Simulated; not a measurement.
Single-point calculation of LiFeP (charge −0.2)

- system: LiFeP (Cmcm, 6 atoms in the cell, total charge −0.2)
- method: DFT PBEsol, scalar-relativistic, plane waves, PAW, no spin polarisation

The structure derives from a Materials Project entry. Figures and captions count atoms from 1; the log counts them from 0 in places.

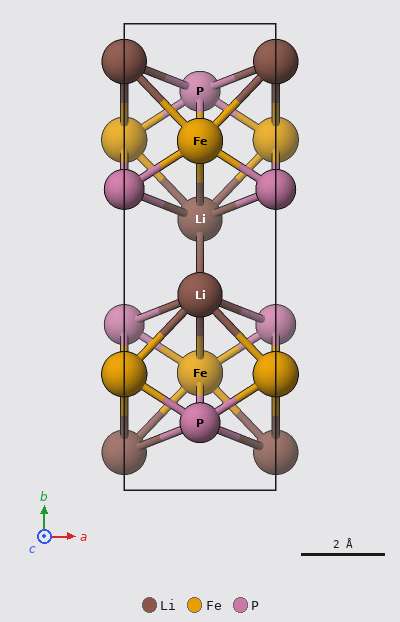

*The structure (ball-and-stick view of the cell 2 times as large as that of the calculation, set on its symmetry axes, along the c axis).*

## Input
```yaml
crystal:
  lattice:
    - [3.686136, 0.0, 0.0]
    - [0.0, 0.0, -3.753639]
    - [-1.843068, 5.674419, 0.0]
  atoms:
    - { symbol: Li, position: [0.918773, 0.25, 0.837546] }
    - { symbol: Li, position: [0.081227, 0.75, 0.162454] }
    - { symbol: Fe, position: [0.248752, 0.25, 0.497504] }
    - { symbol: Fe, position: [0.751248, 0.75, 0.502496] }
    - { symbol: P, position: [0.644851, 0.25, 0.289702] }
    - { symbol: P, position: [0.355149, 0.75, 0.710298] }
total_charge: -0.2
basis:
  ecutwfc: 420
  fft_grid_basis: typed
kpoints:
  mp_grid: { grid: [10, 10, 10] }
hamiltonian:
  xc: pbesol
  pseudopotentials: { kind: paw }
scf:
  occupations: { method: gaussian, width: 0.05 }
output:
  forces: true
  stress: true
  eigenvalues: true
  bader: true
  write_density: true
  volumetric_format: npy
```

Run as:
```bash
dft run input.yaml --threads 2 --pin off --max-ram 4096MiB --backend cpu --events-out ev --progress --plain --runs-dir out
```

## Output
```
Engine: dft, aarch64-unknown-linux-gnu
Pseudopotentials: kind: paw
Pseudopotential: Li, paw, valence charge 3, recommended cutoff 420 eV (normal), Li.paw
Pseudopotential: Fe, paw, valence charge 16, recommended cutoff 420 eV (normal), Fe.paw
Pseudopotential: P, paw, valence charge 5, recommended cutoff 420 eV (normal), P.paw
Functional definition: PBEsol
  exchange = pbesol_x
  correlation = pbesol_c
Crystal: 6 atoms, lattice volume = 78.514 Å³
Basis set: ecut = 420 eV, 1521 PW (Γ), exchange–correlation on 50×54×80 points (8 copies of the dense FFT grid, shifted against one another)
Bands: 31, of which v1, the nominal top of the filled ones, is band 24 counted from 1 (23 counted from 0)
Symmetry: 8 space group operations
Space group: Cmcm (ITA 63), of the structure as read, at distance tolerance 4.3e-5 Å
k-points: 186 of 1000
Non-local potential: Li, projectors of the file, l = 0: 3, l = 1: 2, l = 2: 1
Non-local potential: Fe, projectors of the file, l = 0: 3, l = 1: 2, l = 2: 3, l = 3: 1
Non-local potential: P, projectors of the file, l = 0: 2, l = 1: 2, l = 2: 2
PAW form: soft (Blöchl's): semilocal exchange-correlation on the pseudo side does not see the compensation charge
PAW frozen core: Fe, regenerated for the run's functional, and the local potential with it (the file was generated under x = pbe(κ = 0.804, μ = 0.2195149727645171), c = pbe(β = 0.06672455060314922))
PAW frozen core: P, regenerated for the run's functional, and the local potential with it (the file was generated under x = pbe(κ = 0.804, μ = 0.2195149727645171), c = pbe(β = 0.06672455060314922))
PAW one-centre angular grid: Li, 110 points (default); XC on 64 Gauss nodes
PAW one-centre angular grid: Fe, 590 points (default); XC on 64 Gauss nodes
PAW one-centre angular grid: P, 110 points (default); XC on 64 Gauss nodes
Initial density: superposition of atomic densities (neutral atoms scaled as one to the charged cell's electrons: chi_scale 0, normalization atom), corrected by the library's trained network
Initial wavefunctions: pseudopotential atomic-orbital guess
Functional: x = pbesol(κ = 0.804, μ = 0.12345679012345678), c = pbesol(β = 0.046)
SCF iter   1: F=—  HF=-10786.063147 eV  |F-HF|=—  |Δ(HF+E_count)|=         —  Δρ=8.10e-2  dr2=5.83e0  ethr=1.77e-3  ⟨swp⟩=6.6  Hψ=25536  notcnv=0
preconditioner: auto → Kerker (q_TF=auto, 2.515 Å⁻¹)  [metal: Δε(μ)=0.014 eV  Ē_g=6.640 eV  σ=0.050 eV  W_gap=0.16  n_scr=26 (ndim 8)  ℏωp=22.3 eV  f_vac=0.000  D(μ)=3.49/eV (n_scr^D=30)]
SCF iter   2: F=—  HF=-10785.588538 eV  |F-HF|=—  |Δ(HF+E_count)|=   4.75e-1  Δρ=2.35e-2  dr2=7.54e-1  ethr=1.77e-3  ⟨swp⟩=2.2  Hψ=9324  notcnv=0  defer=353
SCF iter   3: F=—  HF=-10785.519326 eV  |F-HF|=—  |Δ(HF+E_count)|=   6.92e-2  Δρ=3.60e-3  dr2=4.71e-2  ethr=1.56e-3  ⟨swp⟩=2.0  Hψ=6379  notcnv=0  defer=353
SCF iter   4: F=—  HF=-10785.516018 eV  |F-HF|=—  |Δ(HF+E_count)|=   3.31e-3  Δρ=1.91e-3  dr2=5.21e-3  ethr=9.76e-5  ⟨swp⟩=2.3  Hψ=7736  notcnv=0  defer=354
SCF iter   5: F=—  HF=-10785.514955 eV  |F-HF|=—  |Δ(HF+E_count)|=   1.06e-3  Δρ=1.39e-3  dr2=9.41e-4  ethr=1.08e-5  ⟨swp⟩=2.1  Hψ=6932  notcnv=0  defer=354
SCF iter   6: F=—  HF=-10785.514680 eV  |F-HF|=—  |Δ(HF+E_count)|=   2.75e-4  Δρ=3.86e-4  dr2=2.43e-4  ethr=1.95e-6  ⟨swp⟩=2.1  Hψ=7774  notcnv=0  defer=353
SCF iter   7: F=—  HF=-10785.514657 eV  |F-HF|=—  |Δ(HF+E_count)|=   2.37e-5  Δρ=1.10e-4  dr2=6.42e-6  ethr=5.03e-7  ⟨swp⟩=2.0  Hψ=7392  notcnv=0  defer=353
SCF iter   8: F=—  HF=-10785.514654 eV  |F-HF|=—  |Δ(HF+E_count)|=   2.80e-6  Δρ=4.70e-5  dr2=1.41e-6  ethr=1.33e-8  ⟨swp⟩=2.3  Hψ=8842  notcnv=0  defer=353
SCF iter   9: F=—  HF=-10785.514654 eV  |F-HF|=—  |Δ(HF+E_count)|=   3.40e-8  Δρ=2.24e-5  dr2=1.76e-7  ethr=2.92e-9  ⟨swp⟩=2.3  Hψ=7914  notcnv=0  defer=353
SCF iter  10: F=-10785.514654 eV  HF=-10785.514654 eV  |F-HF|=2.00e-9  |Δ(HF+E_count)|=   2.79e-8  Δρ=5.11e-6  dr2=2.32e-8  ethr=2.07e-10  ⟨swp⟩=11.0  Hψ=25489  notcnv=0
SCF 1 converged in 10 iterations: F = -10785.514654 eV  dr2 = 2.32e-8
  greatest PAW one-centre occupation: 1.001 electrons in one spin orbital (limit 2), on the Fe atom at site 3 (counted from 0), in its partial waves of l = 1
```

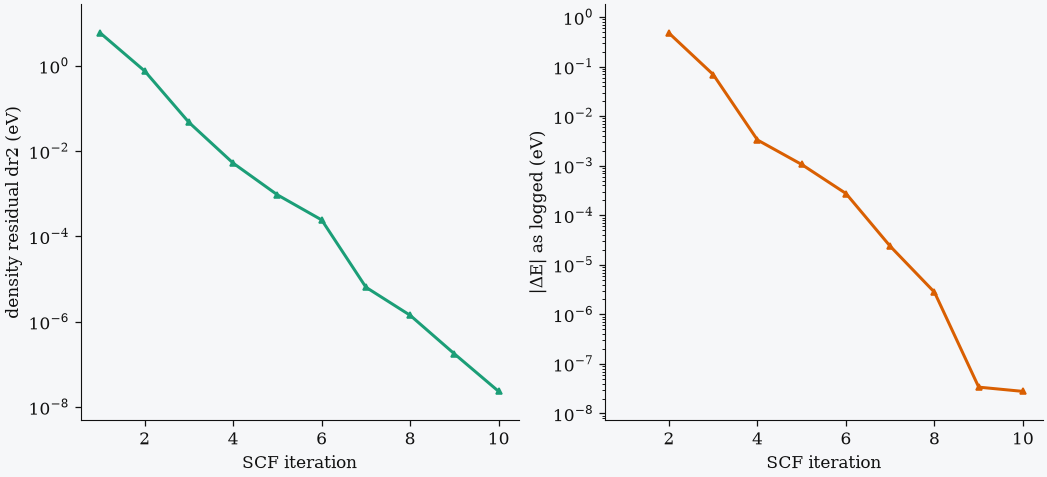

*Convergence of the self-consistent field: density residual dr2 and size of the energy change against the SCF iteration.*

The residual falls at every step.

```
SCF converged after 10 iterations
Free energy (F): -10785.514654 eV
Harris-Foulkes:  -10785.514654 eV  (|F-HF|=2.00e-9)
Internal energy: -10785.510430 eV  (E = F + TS)
E sigma→0 (E₀):  -10785.512542 eV
Entropy (-TS):   -0.004224 eV (-0.704 meV/atom)
Fermi energy:    10.109571 eV
--- Per-component energies (eV) ---
  E_band       = -778.367676
  E_kinetic    = 909.641578
  E_local      = -8065.107148  (includes V_loc(G=0)·N_el)
  E_nonlocal   = 433.860751
  E_hartree    = 3518.829557
  E_xc         = -385.776094
  E_vxc        = -462.773321  (∫ρ·V_xc dr)
  E_paw        = -3815.687790  (= ΣΔE_a)
  E_vpaw       = -631.658863  (= ΣTr[D̂ρ^β])
  E_aug_tail   = 0.001631  (compensation charges beyond the density's cutoff)
  E_ewald      = -3381.723511
  E_core_change = 0.450595  (= ΣΔE_core)
  E_smearing   = -0.004224  (= −TS)
  E_closure    = 0.000000  (closes the sum)
  E_deformation_potential = -3.733325  (in the stress; not in F)
  Σ components = -10785.514654   (vs F -10785.514654, Δ=0.00e0)
--- Forces (eV/Å), atoms counted from 1 ---
  atom   1  Li     0.00000000    -0.16848735     0.00000000
  atom   2  Li     0.00000000     0.16848735     0.00000000
  atom   3  Fe     0.00000000    -0.03560298     0.00000000
  atom   4  Fe     0.00000000     0.03560298     0.00000000
  atom   5  P      0.00000000     0.38232062     0.00000000
  atom   6  P      0.00000000    -0.38232062     0.00000000
  max |Σ_I F_I| component: 1.67e-16 eV/Å
--- Stress (GPa, compression-positive) ---
       -7.034115       0.000000       0.000000
        0.000000      -5.223006       0.000000
        0.000000       0.000000      -6.982092
  P = ⅓ Tr σ = -6.4131 GPa (-64.131 kbar)
--- Band table (eV; the first three rows and the last of 186) ---
  k-point 0: bands = ["-76.1324", "-76.1004", "-42.5275", "-42.4958", "-42.3849", "-42.3467", "-42.2434", "-42.2082", "-35.7870", "-35.7546", "-2.4843", "-0.3764", "4.3345", "5.5147", "6.0588", "6.2063", "7.0129", "7.2568", "7.2777", "9.2731", "9.5033", "10.0875", "10.1489", "10.3396", "11.0434", "12.6557", "12.7678", "13.4162", "13.5387", "14.9479", "15.1948"]
  k-point 1: bands = ["-76.1324", "-76.1004", "-42.5275", "-42.4958", "-42.3849", "-42.3467", "-42.2434", "-42.2082", "-35.7870", "-35.7546", "-2.4670", "-0.4203", "4.3789", "5.5368", "6.0701", "6.1876", "7.0396", "7.2566", "7.2600", "9.2723", "9.5224", "10.0985", "10.1488", "10.3210", "11.0434", "12.4569", "12.7308", "13.4014", "13.6126", "15.0290", "15.2083"]
  k-point 2: bands = ["-76.1324", "-76.1004", "-42.5275", "-42.4958", "-42.3849", "-42.3467", "-42.2434", "-42.2082", "-35.7869", "-35.7548", "-2.4189", "-0.5354", "4.4876", "5.6039", "6.1013", "6.1434", "7.1052", "7.2121", "7.2561", "9.2713", "9.5831", "10.1296", "10.1485", "10.2765", "11.0434", "11.9022", "12.9350", "13.1049", "13.8832", "15.1602", "15.2824"]
  k-point 185: bands = ["-76.1164", "-76.1164", "-42.5340", "-42.5340", "-42.3493", "-42.3493", "-42.2251", "-42.2251", "-35.7694", "-35.7694", "-0.2142", "-0.2142", "4.0464", "4.0464", "6.2710", "6.2710", "7.3056", "7.3056", "7.9660", "7.9660", "8.4887", "8.4887", "9.3175", "9.3175", "9.7986", "9.7986", "11.3202", "11.3202", "13.8926", "13.8926", "16.1655"]
--- Bader charges: 6 sites ---
  site symbol  charge [e]  shift [e]
     0     Li      0.8494     0.0004
     1     Li      0.8494     0.0004
     2     Fe      0.0314     0.0062
     3     Fe      0.0314     0.0062
     4      P     -0.9808     0.0058
     5      P     -0.9808     0.0058
  estimated error of the sums over rays = 7.0e-4 e
```

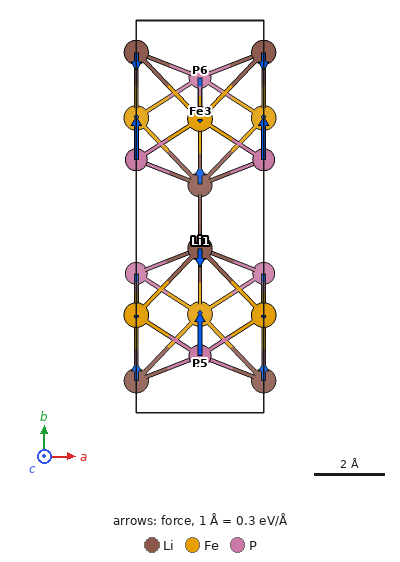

*Forces on the atoms as blue arrows (ball-and-stick view of the cell 2 times as large as that of the calculation, set on its symmetry axes, along the c axis; atoms are numbered from 1 in the order of the input).*

The largest act on P5, P6 (0.38 eV/Å); Li1, Li2 (0.17 eV/Å). The geometry is not a stationary point of this energy.

## Key numbers

- outcome: converged
- space group (tolerance 0.01 Å): Cmcm (63)
- electrons treated: 48.200
- free energy: −10785.5147 eV
- Fermi energy: 10.110 eV
- gap on the k-point mesh: none (metallic)
- pressure: −6.41 GPa
- largest force (length of the vector): 0.382 eV/Å
- hardware: 2 threads of Arm Neoverse N1, 98 GiB of memory available, shared host
- wall time: 73 s (CPU time 2.4 min)
- peak memory: 0.58 GiB

## Notes

The run has no spin polarisation, so a magnetic state may lie lower.
